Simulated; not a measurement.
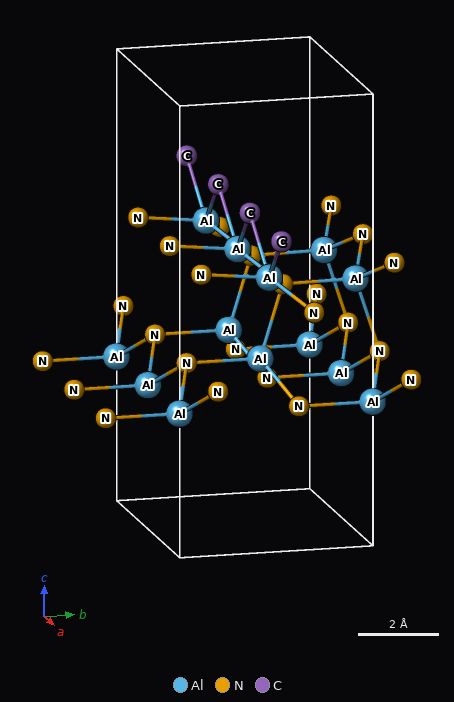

Fig. 1: The structure (ball-and-stick view of the 2 × 1 repeat of the cell, with the vacuum cut short, seen slightly off an axis; bonded neighbours outside the cell are drawn too). An atom can appear more than once, as a periodic image.

Al$_{4}$CN$_{4}$: single-point calculation (part 1 of 2)

- system: Al$_{4}$CN$_{4}$ (slab, 9 atoms in the cell)
- method: DFT, PBE, plane waves, PAW, PAW set soft_1, spin-polarised

The structure derives from an entry of the Crystallography Open Database. Figures and captions count atoms from 1; the log counts them from 0 in places.

**Input**
```yaml
crystal:
  lattice:
    - [3.1297683445, 0.0, 0.0]
    - [0.0, 5.0173032419, 0.0]
    - [0.0, 0.0, 19.0620320396]
  atoms:
    - { symbol: Al, position: [0.0, 0.998271495, 0.2098412169] }
    - { symbol: "N", position: [0.0, 0.616728505, 0.2098412169] }
    - { symbol: Al, position: [0.5, 0.498271495, 0.257238383] }
    - { symbol: "N", position: [0.5, 0.116728505, 0.257238383] }
    - { symbol: Al, position: [0.5, 0.9915197257, 0.3577010219] }
    - { symbol: "N", position: [0.5, 0.6143669392, 0.3564124135] }
    - { symbol: Al, position: [0.0, 0.4624332462, 0.386809753] }
    - { symbol: "N", position: [0.0, 0.1112303975, 0.3967065014] }
    - { symbol: C, position: [0.5, 0.4445637309, 0.4556189581], spin: 2.0 }
kpoints:
  mp_grid: { grid: [9, 6, 1] }
hamiltonian:
  xc: pbe
  pseudopotentials: { kind: paw, paw: { folder: soft_1 } }
scf:
  occupations: { method: tetrahedron }
output:
  forces: true
  eigenvalues: true
magnetization:
  spin_polarized: true
efield:
  axis: 3
  dipole_correction: true
  ramp_width: 0.04
```

Run as:
```bash
dft run input.yaml --threads 2 --pin off --max-ram 6144MiB --backend cpu --events-out ev --progress --plain --runs-dir out
```

**Output**
```
Warning: output.forces, output.stress, relax.cell or npt_langevin: where a Kohn–Sham band that disperses or a degenerate level is filled in part under the method tetrahedron, the forces or the stress that this run publishes need not agree with its energy (scf.occupations.method in the input reference, under Limitations); prefer a smearing scheme for the forces or the stress
Engine: dft, aarch64-unknown-linux-gnu
Pseudopotentials: kind: paw
Pseudopotential: Al, paw, valence charge 3, recommended cutoff 420 eV (normal), [file]
Pseudopotential: N, paw, valence charge 5, recommended cutoff 420 eV (normal), [file]
Pseudopotential: C, paw, valence charge 4, recommended cutoff 420 eV (normal), [file]
Functional definition: PBE
  parameter kappa = 0.804
  parameter beta = 0.06672455060314922
  exchange = pbe_x(kappa = kappa, mu = beta*pi^2/3)
  correlation = pbe_c(beta = beta)
Crystal: 9 atoms, lattice volume = 299.331 Å³
Basis set: ecut = 420 eV, 5877 PW (Γ), exchange–correlation on 48×72×256 points (8 copies of the dense FFT grid, shifted against one another)
Bands: 28, of which v1, the nominal top of the filled ones, is band 18 counted from 1 (17 counted from 0)
Symmetry: 2 space group operations
k-points: 20 of 54 (time reversal used)
Non-local potential: Al, projectors of the file, l = 0: 2, l = 1: 2, l = 2: 1
Non-local potential: N, projectors of the file, l = 0: 2, l = 1: 2, l = 2: 1
Non-local potential: C, projectors of the file, l = 0: 2, l = 1: 2, l = 2: 1
PAW form: soft (Blöchl's): semilocal exchange-correlation on the pseudo side does not see the compensation charge
PAW one-centre angular grid: Al, 110 points (default); XC on 64 Gauss nodes
PAW one-centre angular grid: N, 110 points (default); XC on 64 Gauss nodes
PAW one-centre angular grid: C, 110 points (default); XC on 64 Gauss nodes
Initial density: superposition of atomic densities (neutral atoms: chi_scale 0, normalization atom)
Starting moments: Σ|m| = 2 μB on 1 of 9 sites
Initial wavefunctions: pseudopotential atomic-orbital guess
Functional: x = pbe(κ = 0.804, μ = 0.2195149727645171), c = pbe(β = 0.06672455060314922)
```

Timing: the run behind this (9 atoms in its input) took 61 s of wall time on 2 threads of Arm Neoverse N1, with a peak memory of 0.6 GiB. The host was shared with other jobs. The program was a development build.
